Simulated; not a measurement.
# LiF (Fm-3m): Hf_Li, q = +1

How does the lattice of LiF (Fm-3m) respond to Hf_Li at charge +1, and which states lie at the filling edge? The model is a cell of 54 host atoms with 1 Li taken out and 1 Hf put in.

Calculated with an electronic-structure code; plane-wave PAW DFT, PBEsol; relaxation and single points of a defect supercell at fixed charge in a uniform background.

## (1) Starting point

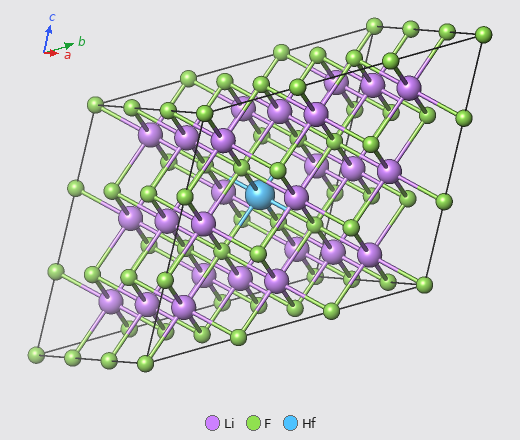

The starting structure, seen slightly off an axis (lithium purple, fluorine green, hafnium blue). Bonds to atoms that aren't drawn are left out. Some periodic images of atoms are drawn too.

The cell holds 54 atoms: 26 Li, 27 F and 1 Hf. Cell: a = 8.499 Å, b = 8.499 Å, c = 8.499 Å, α = 60.0°, β = 60.0°, γ = 60.0°. It derives from LiF (space group Fm-3m). Nearest the centre at fractional (0.667, 0.667, 0.333): Hf51 at 0.00 Å, F28 at 2.00 Å, F34 at 2.00 Å, F32 at 2.00 Å, F44 at 2.00 Å, F46 at 2.00 Å, F50 at 2.00 Å, Li13 at 2.83 Å. The cell carries charge +1.

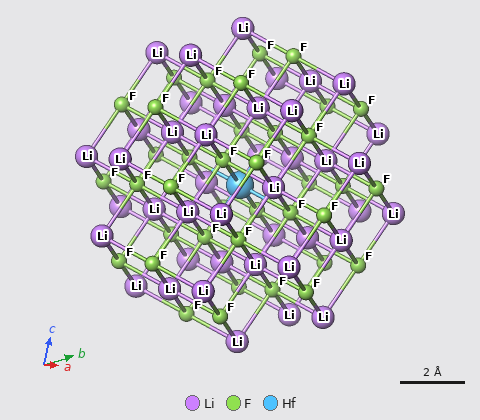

The atoms within 5 Å of the centre.

Coordinates:

```xyz
54
Lattice="0.0000 6.0099 6.0099 6.0099 0.0000 6.0099 6.0099 6.0099 0.0000" Properties=species:S:1:pos:R:3 pbc="T T T"
Li    0.0000    0.0000    0.0000
F     2.0033    2.0033    2.0033
Li    2.0033    2.0033    0.0000
F     4.0066    4.0066    2.0033
Li    4.0066    4.0066    0.0000
F     6.0099    6.0099    2.0033
Li    2.0033    0.0000    2.0033
F     4.0066    2.0033    4.0066
Li    4.0066    2.0033    2.0033
F     6.0099    4.0066    4.0066
Li    6.0099    4.0066    2.0033
F     8.0132    6.0099    4.0066
Li    4.0066    0.0000    4.0066
F     6.0099    2.0033    6.0099
Li    6.0099    2.0033    4.0066
F     8.0132    4.0066    6.0099
Li    8.0132    4.0066    4.0066
F    10.0165    6.0099    6.0099
Li    0.0000    2.0033    2.0033
F     2.0033    4.0066    4.0066
Li    2.0033    4.0066    2.0033
F     4.0066    6.0099    4.0066
Li    4.0066    6.0099    2.0033
F     6.0099    8.0132    4.0066
Li    2.0033    2.0033    4.0066
F     4.0066    4.0066    6.0099
Li    4.0066    4.0066    4.0066
F     6.0099    6.0099    6.0099
Li    6.0099    6.0099    4.0066
F     8.0132    8.0132    6.0099
Li    4.0066    2.0033    6.0099
F     6.0099    4.0066    8.0132
Li    6.0099    4.0066    6.0099
F     8.0132    6.0099    8.0132
Li    8.0132    6.0099    6.0099
F    10.0165    8.0132    8.0132
Li    0.0000    4.0066    4.0066
F     2.0033    6.0099    6.0099
Li    2.0033    6.0099    4.0066
F     4.0066    8.0132    6.0099
Li    4.0066    8.0132    4.0066
F     6.0099   10.0165    6.0099
Li    2.0033    4.0066    6.0099
F     4.0066    6.0099    8.0132
Li    4.0066    6.0099    6.0099
F     6.0099    8.0132    8.0132
Li    6.0099    8.0132    6.0099
F     8.0132   10.0165    8.0132
Li    4.0066    4.0066    8.0132
F     6.0099    6.0099   10.0165
Hf    6.0099    6.0099    8.0132
F     8.0132    8.0132   10.0165
Li    8.0132    8.0132    8.0132
F    10.0165   10.0165   10.0165
```

Known beforehand: the electronic dielectric constant, 2.09, and the static one, 9.46, from a response run on this crystal (DFPT, PBEsol) at that run's own cell.

The cell's shortest repeat is 8.5 Å.

Spin is on, and the cell's moment is fixed at 2 μB.

## (2) Geometry, PBEsol

Each atom starts 0.05 Å or so off its site in a random direction: a symmetric start keeps its symmetry, and would miss off-centre moves and Jahn–Teller distortions. Forces are taken at one point at (¼, ¼, ¼). The cell holds 1 electron fewer than the neutral one, with a uniform background that keeps it neutral on the whole. The moment is locked at 2 μB to get this spin state; other moments, where tried, are runs of their own.

Input file qp1_M2.relax/input.yaml:

```yaml
crystal:
  lattice:
    - [0.0, 2.00329385, 2.00329385]
    - [2.00329385, 0.0, 2.00329385]
    - [2.00329385, 2.00329385, 0.0]
  atoms:
    - { symbol: Li, position: [0.0, 0.0, 0.0] }
    - { symbol: F, position: [0.5, 0.5, 0.5] }
  supercell: [3, 3, 3]
  defects: [{ substitution: { at: 50, symbol: Hf } }]
total_charge: 1
basis:
  ecutwfc: 420
  xc_grid: 2
hamiltonian:
  xc: pbesol
  pseudopotentials: { kind: paw, paw: { folder: soft_1 }, xc_functional: pbe }
kpoints:
  mp_grid: { grid: [1, 1, 1], shift: [0.25, 0.25, 0.25] }
magnetization:
  spin_polarized: true
  initial_magnetization: 2
  spin_locking: { lock_magnetization: hard }
scf:
  occupations: { method: fixed }
  max_iter: 60
output:
  forces: true
  charged_corrections: { epsilon: 2.09, static_epsilon: 9.46 }
relax:
  f_tol: 0.02
  max_steps: 80
  random_displacement: { amplitude: 0.05, seed: 221 }
checkpoint:
  write: "../qp1_M2.relax.run"
  compress: false
  write_wavefunctions: true
  write_every: 100000
```

The run is started by

```bash
$ dft run input.yaml --threads 4 --pin off --max-ram 7536MiB --backend cpu --events-out ev --progress --plain --runs-dir out
```

Numbers of over 12 decimals in the logs are rounded to 6 here.

The program printed:

```text
[... repeated set-up lines and file paths are left out, and long positions are rounded to six places ...]
Engine: dft, aarch64-unknown-linux-gnu
Pseudopotentials: kind: paw
Pseudopotential: Li, paw, valence charge 3, recommended cutoff 420 eV (normal), soft_1/Li.paw
Pseudopotential: F, paw, valence charge 7, recommended cutoff 420 eV (normal), soft_1/F.paw
Pseudopotential: Hf, paw, valence charge 26, recommended cutoff 420 eV (normal), soft_1/Hf.paw
Functional definition: PBEsol
  exchange = pbesol_x
  correlation = pbesol_c
Crystal: 54 atoms, lattice volume = 434.138 Å³
Basis set: ecut = 420 eV, 8441 PW (Γ), exchange–correlation on 120×120×120 points (8 copies of the dense FFT grid, shifted against one another)
Bands: 201, of which v1, the nominal top of the filled ones, is band 146 counted from 1 (145 counted from 0)
Symmetry: 1 space group operations
k-points: 1
Non-local potential: Li, projectors of the file, l = 0: 3, l = 1: 2, l = 2: 1
Non-local potential: F, projectors of the file, l = 0: 2, l = 1: 2, l = 2: 1
Non-local potential: Hf, projectors of the file, l = 0: 3, l = 1: 2, l = 2: 2, l = 3: 3
PAW form: soft (Blöchl's): semilocal exchange-correlation on the pseudo side does not see the compensation charge
PAW frozen core: F, regenerated for the run's functional, and the local potential with it (the file was generated under x = pbe(κ = 0.804, μ = 0.219515), c = pbe(β = 0.066725))
PAW frozen core: Hf, regenerated for the run's functional, and the local potential with it (the file was generated under x = pbe(κ = 0.804, μ = 0.219515), c = pbe(β = 0.066725))
PAW one-centre angular grid: Li, 110 points (default); XC on 64 Gauss nodes
PAW one-centre angular grid: F, 110 points (default); XC on 64 Gauss nodes
PAW one-centre angular grid: Hf, 590 points (default); XC on 64 Gauss nodes
Initial density: superposition of atomic densities (chi_scale 0.1, normalization cell, long waves kept (reshape's long-wave potential 0.86 eV rms))
Starting moments: Σ|m| = 2 μB on 54 of 54 sites
Initial wavefunctions: pseudopotential atomic-orbital guess
Functional: x = pbesol(κ = 0.804, μ = 0.123457), c = pbesol(β = 0.046)
SCF iter   1: F=—  HF=-42683.620774 eV  |F-HF|=—  |Δ(HF+E_count)|=         —  Δρ=1.45e-1 (↑1.36e-1 ↓1.45e-1)  dr2=8.63e2  dr2_m=5.37e-1  M=2.000 μB ∫|m|=2.042 μB  β_m=0.30  ethr=3.10e-3  ⟨swp⟩=4.0  Hψ=1322  notcnv=0  defer=102
preconditioner: auto → Resta (q_TF=auto, 2.554 Å⁻¹)  ε∞=3.1  [insulator: Δε(μ)=0.006 eV  Ē_g=18.145 eV  n_scr=112 (ndim 8)  ℏωp=26.2 eV  f_vac=0.000  ε∞_Penn≈3.1]
spin=Collinear: Resta preconditioning applied to the charge; magnetization (m = ρ↑ − ρ↓) channel mixes plain (no charge-response kernel on spin).
SCF iter   2: F=—  HF=-42579.351272 eV  |F-HF|=—  |Δ(HF+E_count)|=    1.04e2  Δρ=4.90e-2 (↑4.68e-2 ↓4.90e-2)  dr2=2.45e1  dr2_m=7.82e-1  M=2.000 μB ∫|m|=2.116 μB  β_m=0.30  ethr=3.10e-3  ⟨swp⟩=4.0  Hψ=732  notcnv=0  defer=105
SCF iter   3: F=—  HF=-42571.867187 eV  |F-HF|=—  |Δ(HF+E_count)|=    7.48e0  Δρ=2.78e-2 (↑2.70e-2 ↓2.78e-2)  dr2=8.29e0  dr2_m=3.83e-1  M=2.000 μB ∫|m|=2.090 μB  β_m=0.42  ethr=3.10e-3  ⟨swp⟩=4.0  Hψ=685  notcnv=0  defer=104
SCF iter   4: F=—  HF=-42570.572584 eV  |F-HF|=—  |Δ(HF+E_count)|=    1.29e0  Δρ=9.74e-3 (↑9.52e-3 ↓9.74e-3)  dr2=9.19e-1  dr2_m=4.67e-2  M=2.000 μB ∫|m|=2.057 μB  β_m=0.58  ethr=2.84e-3  ⟨swp⟩=2.0  Hψ=718  notcnv=0  defer=104
SCF iter   5: F=—  HF=-42571.118717 eV  |F-HF|=—  |Δ(HF+E_count)|=   5.46e-1  Δρ=3.50e-3 (↑3.25e-3 ↓3.50e-3)  dr2=1.69e-1  dr2_m=3.08e-3  M=2.000 μB ∫|m|=2.049 μB  β_m=0.59  ethr=3.15e-4  ⟨swp⟩=2.0  Hψ=714  notcnv=0  defer=106
SCF iter   6: F=—  HF=-42571.164721 eV  |F-HF|=—  |Δ(HF+E_count)|=   4.60e-2  Δρ=2.25e-3 (↑2.25e-3 ↓2.03e-3)  dr2=8.19e-2  dr2_m=4.10e-4  M=2.000 μB ∫|m|=2.048 μB  β_m=0.73  ethr=5.80e-5  ⟨swp⟩=3.0  Hψ=659  notcnv=0  defer=106
SCF iter   7: F=—  HF=-42571.146707 eV  |F-HF|=—  |Δ(HF+E_count)|=   1.80e-2  Δρ=9.23e-4 (↑7.88e-4 ↓9.23e-4)  dr2=1.50e-2  dr2_m=2.59e-4  M=2.000 μB ∫|m|=2.050 μB  β_m=0.65  ethr=2.80e-5  ⟨swp⟩=2.5  Hψ=657  notcnv=0  defer=106
SCF iter   8: F=—  HF=-42571.144463 eV  |F-HF|=—  |Δ(HF+E_count)|=   2.24e-3  Δρ=5.05e-4 (↑3.62e-4 ↓5.05e-4)  dr2=6.90e-3  dr2_m=1.47e-4  M=2.000 μB ∫|m|=2.050 μB  β_m=0.83  ethr=5.14e-6  ⟨swp⟩=3.0  Hψ=536  notcnv=0  defer=106
SCF iter   9: F=—  HF=-42571.143331 eV  |F-HF|=—  |Δ(HF+E_count)|=   1.13e-3  Δρ=2.10e-4 (↑2.10e-4 ↓1.79e-4)  dr2=9.63e-4  dr2_m=2.71e-5  M=2.000 μB ∫|m|=2.050 μB  β_m=0.87  ethr=2.36e-6  ⟨swp⟩=2.5  Hψ=656  notcnv=0  defer=106
SCF iter  10: F=—  HF=-42571.143021 eV  |F-HF|=—  |Δ(HF+E_count)|=   3.11e-4  Δρ=1.53e-4 (↑1.53e-4 ↓9.24e-5)  dr2=1.40e-4  dr2_m=1.54e-5  M=2.000 μB ∫|m|=2.050 μB  β_m=0.94  ethr=3.30e-7  ⟨swp⟩=2.5  Hψ=658  notcnv=0  defer=106
SCF iter  11: F=—  HF=-42571.143023 eV  |F-HF|=—  |Δ(HF+E_count)|=   2.68e-6  Δρ=1.10e-4 (↑1.10e-4 ↓7.25e-5)  dr2=6.78e-5  dr2_m=6.54e-6  M=2.000 μB ∫|m|=2.050 μB  β_m=0.94  ethr=4.78e-8  ⟨swp⟩=2.5  Hψ=593  notcnv=0  defer=106
SCF iter  12: F=—  HF=-42571.143024 eV  |F-HF|=—  |Δ(HF+E_count)|=   2.39e-7  Δρ=5.77e-5 (↑5.77e-5 ↓4.39e-5)  dr2=2.14e-5  dr2_m=1.40e-6  M=2.000 μB ∫|m|=2.050 μB  β_m=0.80  ethr=2.32e-8  ⟨swp⟩=2.5  Hψ=594  notcnv=0  defer=106
SCF iter  13: F=—  HF=-42571.143011 eV  |F-HF|=—  |Δ(HF+E_count)|=   1.25e-5  Δρ=2.54e-5 (↑2.54e-5 ↓1.06e-5)  dr2=3.87e-6  dr2_m=5.30e-7  M=2.000 μB ∫|m|=2.050 μB  β_m=0.90  ethr=3.42e-9  ⟨swp⟩=4.0  Hψ=1149  notcnv=0
SCF iter  14: F=-42571.143011 eV  HF=-42571.143011 eV  |F-HF|=3.22e-8  |Δ(HF+E_count)|=   1.36e-7  Δρ=6.88e-6 (↑6.88e-6 ↓3.94e-6)  dr2=3.52e-7  dr2_m=3.26e-8  M=2.000 μB ∫|m|=2.050 μB  ethr=1.33e-9  ⟨swp⟩=4.0  Hψ=963  notcnv=0
SCF 1 converged in 14 iterations: F = -42571.143011 eV  dr2 = 3.52e-7
  greatest PAW one-centre occupation: 1.000 electrons in one spin orbital (limit 2), on the Li atom at site 38 (counted from 0), in its partial waves of l = 0
relax step   1: F+E_penalty+E_count = -42571.14301095 eV  Δ(F+E_penalty+E_count) = +0.000e0 eV  max|allowed force component| = 4.443e0 eV/Å  Δτ_max = 0.0000 Å  (14 SCF iters, dr2 threshold 1.00e-5 eV, accepted)
[... the SCF cycles and remarks between the steps are left out from here to the last step ...]
relax step   2: F+E_penalty+E_count = -42572.83399406 eV  Δ(F+E_penalty+E_count) = -1.691e0 eV  max|allowed force component| = 1.002e0 eV/Å  Δτ_max = 0.1310 Å  (7 SCF iters, dr2 threshold 1.00e-4 eV, accepted)
[...]
relax step  16: F+E_penalty+E_count = -42573.52838906 eV  Δ(F+E_penalty+E_count) = -1.018e-2 eV  max|allowed force component| = 5.645e-2 eV/Å  Δτ_max = 0.0385 Å  (10 SCF iters, accepted)
relax step  17: F+E_penalty+E_count = -42573.52837675 eV  Δ(F+E_penalty+E_count) = +1.231e-5 eV  max|allowed force component| = 8.401e-2 eV/Å  Δτ_max = 0.0175 Å  (8 SCF iters, dr2 threshold 4.04e-7 eV, rejected (line search))
SCF iter   1: F=—  HF=-42573.529277 eV  |F-HF|=—  |Δ(HF+E_count)|=         —  Δρ=8.08e-4 (↑8.08e-4 ↓6.71e-4)  dr2=4.37e-3  dr2_m=3.19e-4  M=2.000 μB ∫|m|=2.026 μB  β_m=0.30  ethr=1.55e-5  ⟨swp⟩=5.0  Hψ=686  notcnv=0  defer=106
SCF iter   2: F=—  HF=-42573.529232 eV  |F-HF|=—  |Δ(HF+E_count)|=   4.44e-5  Δρ=5.67e-4 (↑5.67e-4 ↓4.47e-4)  dr2=2.00e-3  dr2_m=1.79e-4  M=2.000 μB ∫|m|=2.026 μB  β_m=0.59  ethr=1.50e-6  ⟨swp⟩=2.0  Hψ=659  notcnv=0  defer=106
SCF iter   3: F=—  HF=-42573.529441 eV  |F-HF|=—  |Δ(HF+E_count)|=   2.09e-4  Δρ=1.36e-4 (↑1.36e-4 ↓8.63e-5)  dr2=1.41e-4  dr2_m=1.21e-5  M=2.000 μB ∫|m|=2.025 μB  β_m=0.79  ethr=6.86e-7  ⟨swp⟩=2.0  Hψ=596  notcnv=0  defer=106
SCF iter   4: F=—  HF=-42573.529452 eV  |F-HF|=—  |Δ(HF+E_count)|=   1.04e-5  Δρ=6.88e-5 (↑6.88e-5 ↓6.42e-5)  dr2=3.89e-5  dr2_m=4.38e-7  M=2.000 μB ∫|m|=2.025 μB  β_m=0.66  ethr=4.81e-8  ⟨swp⟩=2.0  Hψ=594  notcnv=0  defer=103
SCF iter   5: F=—  HF=-42573.530047 eV  |F-HF|=—  |Δ(HF+E_count)|=   5.95e-4  Δρ=1.51e-5 (↑1.51e-5 ↓1.36e-5)  dr2=1.80e-6  dr2_m=1.42e-7  M=2.000 μB ∫|m|=2.025 μB  β_m=0.83  ethr=1.33e-8  ⟨swp⟩=2.0  Hψ=538  notcnv=0  defer=102
SCF iter   6: F=—  HF=-42573.530048 eV  |F-HF|=—  |Δ(HF+E_count)|=   1.27e-6  Δρ=8.88e-6 (↑8.88e-6 ↓4.37e-6)  dr2=3.82e-7  dr2_m=6.41e-8  M=2.000 μB ∫|m|=2.025 μB  β_m=0.78  ethr=6.18e-10  ⟨swp⟩=2.0  Hψ=565  notcnv=0  defer=102
SCF iter   7: F=—  HF=-42573.530048 eV  |F-HF|=—  |Δ(HF+E_count)|=   3.15e-8  Δρ=5.73e-6 (↑5.73e-6 ↓3.02e-6)  dr2=1.67e-7  dr2_m=2.41e-8  M=2.000 μB ∫|m|=2.025 μB  β_m=0.73  ethr=3.42e-11  ⟨swp⟩=4.0  Hψ=1151  notcnv=0
iter 8 did not close the SCF: its close was put off for a magnetic moment that had not settled (scf_convergence_deferred on its scf_iter line)
SCF iter   8: F=-42573.530048 eV  HF=-42573.530048 eV  |F-HF|=3.04e-9  |Δ(HF+E_count)|=   4.15e-8  Δρ=2.62e-6 (↑2.62e-6 ↓1.17e-6)  dr2=2.98e-8  dr2_m=5.57e-9  M=2.000 μB ∫|m|=2.025 μB  β_m=0.86  ethr=3.42e-11  ⟨swp⟩=4.0  Hψ=1067  notcnv=0
SCF iter   9: F=-42573.530048 eV  HF=-42573.530048 eV  |F-HF|=1.10e-8  |Δ(HF+E_count)|=   7.99e-9  Δρ=1.27e-6 (↑1.27e-6 ↓1.05e-6)  dr2=1.30e-8  dr2_m=4.39e-10  M=2.000 μB ∫|m|=2.025 μB  ethr=1.02e-11  ⟨swp⟩=1.0  Hψ=1002  notcnv=0
SCF 18 converged in 9 iterations: F = -42573.530048 eV  dr2 = 1.30e-8
relax step  18: F+E_penalty+E_count = -42573.53004809 eV  Δ(F+E_penalty+E_count) = -1.659e-3 eV  max|allowed force component| = 1.284e-2 eV/Å  Δτ_max = 0.0085 Å  (9 SCF iters, accepted)
NSCF: frozen V_eff on 1 k-points
the band table was solved once a step of the walk had ended and its energy, with any forces and stress, was formed, with the checks that follow a solve (1879 applications of the Hamiltonian). They found nothing against the state; [...]
SCF converged after 9 iterations
Stability checked in part: among states of this total moment the steps that led to this state did not find it unstable. No probe was made; neither looks for a lower state of another moment (fixed_total_moment; see scf.lower_state_search)
Magnetization: 2.0000 μB (147.0000 up, 145.0000 down)
Absolute magnetization: 2.0392 μB (∫|ρ↑−ρ↓|, with the PAW one-centre terms)
Spin contamination: 0.0030 ħ² per cell (⟨S²⟩ above its minimum at these occupations)
Per-site moments (μB) at R_I (Å): [(0.00021959, 0.794748), (-4.283654675253658e-5, 0.779253), (0.00021543, 0.822241), [... 51 left out ...]
Free energy (F): -42573.530048 eV
Harris-Foulkes:  -42573.530048 eV  (|F-HF|=1.10e-8)
Internal energy: -42573.530048 eV  (E = F + TS)
E sigma→0 (E₀):  -42573.530048 eV
Fermi energy:    9.020788 (↑ 9.020788, ↓ 1.892768) eV
--- Per-component energies (eV) ---
  E_band       = -3135.984486
  E_kinetic    = 6221.409829
  E_local      = -26045.493194  (includes V_loc(G=0)·N_el)
  E_nonlocal   = 1927.195215
  E_hartree    = 10225.553953
  E_xc         = -2568.196574
  E_vxc        = -3230.872324  (∫ρ·V_xc dr)
  E_paw        = -13519.148843  (= ΣΔE_a)
  E_vpaw       = -2459.359953  (= ΣTr[D̂ρ^β])
  E_aug_tail   = 0.025557  (compensation charges beyond the density's cutoff)
  E_ewald      = -18817.272999
  E_core_change = 2.397008  (= ΣΔE_core)
  E_smearing   = -0.000000  (= −TS)
  E_closure    = -0.000000  (closes the sum)
  E_deformation_potential = 16.720088  (in the stress; not in F)
  Σ components = -42573.530048   (vs F -42573.530048, Δ=0.00e0)
--- Forces (eV/Å), atoms counted from 1 ---
  atom   1  Li     0.00262464    -0.00182506     0.00075079
  atom   2  F      0.00367354    -0.00077167     0.00103729
  [... 25 atoms left out ...]
  atom  28  F      0.00001224     0.00017700    -0.00385878
  [... 3 atoms left out ...]
  atom  32  F     -0.00521330    -0.00340114     0.00608849
  [... 1 atom left out ...]
  atom  34  F     -0.01283675     0.00097932     0.00296884
  atom  35  Li    -0.00081467    -0.00009170    -0.00338173
  [... 8 atoms left out ...]
  atom  44  F      0.01027189    -0.00007970    -0.00200372
  [... 1 atom left out ...]
  atom  46  F      0.00545066     0.00344673    -0.00008511
  atom  47  Li     0.00178793     0.00018183     0.00227072
  [... 2 atoms left out ...]
  atom  50  F     -0.00241483    -0.00068068     0.00284306
  atom  51  Hf     0.00348555    -0.00346299    -0.00205393
  [... 1 atom left out ...]
  atom  53  Li    -0.00112334     0.00445437     0.00089419
  [... 1 atom left out ...]
  max |Σ_I F_I| component: 1.59e-5 eV/Å
--- Charged-cell corrections in eV (Makov–Payne, q = +1.000 e, ε = 9.460) ---
  F (periodic)     = -42573.530048  (uncorrected; the corrections below are reported, never added to it)
  E_corr1          = +0.290309  (monopole, q²α_M/2εL)
  F Makov-Payne    = -42573.239739  (F + E_corr1; no measured alignment; for a localised charge, not one spread in a band: unchecked)
  no potential alignment in this run, which stands beside a crystal: run the host's input off dft write-host-input, and read the two finished runs by dft place-levels (neither reads a slab, a wire or a sheet, whose cell leaves a vacuum)
--- Band table (eV) ---
  k-point 0 ↑: bands = ["-54.7920", "-38.2838", "-38.2644", "-38.2581", [... 193 left out ...] "19.0584", "19.1489", "19.3667", "19.4280"]
  k-point 0 ↓: bands = ["-54.3278", "-38.2669", "-38.2551", "-38.2521", [... 193 left out ...] "19.2105", "19.2218", "19.4929", "19.5048"]
--- Relaxed structure (18 steps of the walk, 14 accepted, 0 SCFs on fresh bases) ---
  F+E_penalty+E_count = -42573.53004809 eV   max|allowed force component| = 1.284e-2 eV/Å
  atoms:
    - { symbol: Li, position: [0.004193, 0.004764, -0.003657] }
    - { symbol: F, position: [0.166387, 0.166780, 0.165695] }
    [... 25 atoms left out ...]
    - { symbol: F, position: [0.488501, 0.489615, 0.511450] }
    [... 3 atoms left out ...]
    - { symbol: F, position: [0.469071, 0.863478, 0.177905] }
    [... 1 atom left out ...]
    - { symbol: F, position: [0.468426, 0.863743, 0.492812] }
    - { symbol: Li, position: [0.318789, 0.668072, 0.681719] }
    [... 8 atoms left out ...]
    - { symbol: F, position: [0.863736, 0.470243, 0.175767] }
    [... 1 atom left out ...]
    - { symbol: F, position: [0.862973, 0.470205, 0.490787] }
    - { symbol: Li, position: [0.666506, 0.319379, 0.682035] }
    [... 2 atoms left out ...]
    - { symbol: F, position: [0.843778, 0.844598, 0.157030] }
    - { symbol: Hf, position: [0.666197, 0.667052, 0.334226] }
    [... 1 atom left out ...]
    - { symbol: Li, position: [0.665469, 0.667785, 0.678124] }
    [... 1 atom left out ...]
```

The job ended after 2.7 min (4 threads of Arm Neoverse V1, shared host; peak memory 1.3 GiB; 10 min of CPU time).

[end of part 1 of 2]

[Logs are printed without paths, hosts, clocks, repeated set-up lines and the standing remarks that a program may print on its own settings, such as how far it seeks lower states.]

[Hosts, paths, dates, database ids (printed as entryN), source tags and the programs' standing remarks are cut or masked in the printed files.]

[A defect's name tells the site on which it was built; relaxed atoms can leave that site.]

[For some hosts the program warned that the k-mesh of the response run may be too coarse for force constants and the static dielectric constant; such warnings are not shown here.]
